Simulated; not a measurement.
# From density of states to photoemission: CuI

Marshite (CuI) (space group F4̄3m, No. 216), with a = 6.063 Å. A PBEsol calculation by the program (a plane-wave cutoff of 420 eV and 8 × 8 × 8 k-points); the density of states was taken on 14 × 14 × 14 k-points. Each shell's density of states is weighted with its atomic cross section and its angular factor (linearly polarised light, analyser at 0°) and broadened (Gaussian of 0.3 eV, Lorentzian of 0.05 eV growing by 0.03 eV per eV of depth).

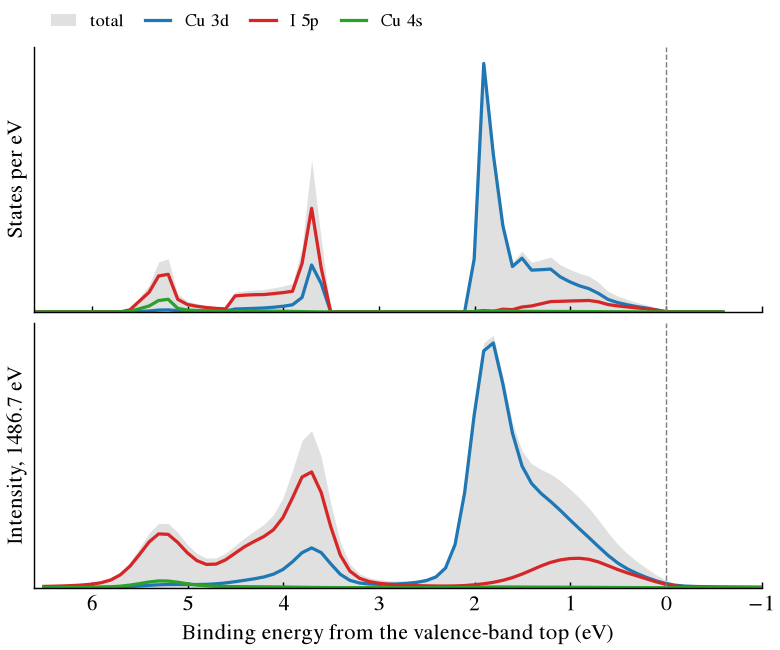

Of the intensity that the plotted states yield at 1486.7 eV no shell's share differs by more than 8 points from its share of the states, so the spectrum follows the density of states. In the plot the spectrum peaks at 1.8 eV (Cu 3d, 97 %), 3.7 eV (I 5p, 74 %) and 5.3 eV (I 5p, 83 %). Deeper filled states (mostly I 5s, near 13.7 eV) aren't shown.

The levels are Kohn–Sham ones, so measured peaks can lie elsewhere, and satellites and background are missing. Spin–orbit coupling is left out; with I it would split and shift some states.

Run time: 11 s on 4 threads of Arm Neoverse N1, shared host (SCF, bands and DOS, PBEsol, CuI, 2 atoms, k-mesh 8×8×8, cutoff 420 eV, dense mesh 14×14×14).
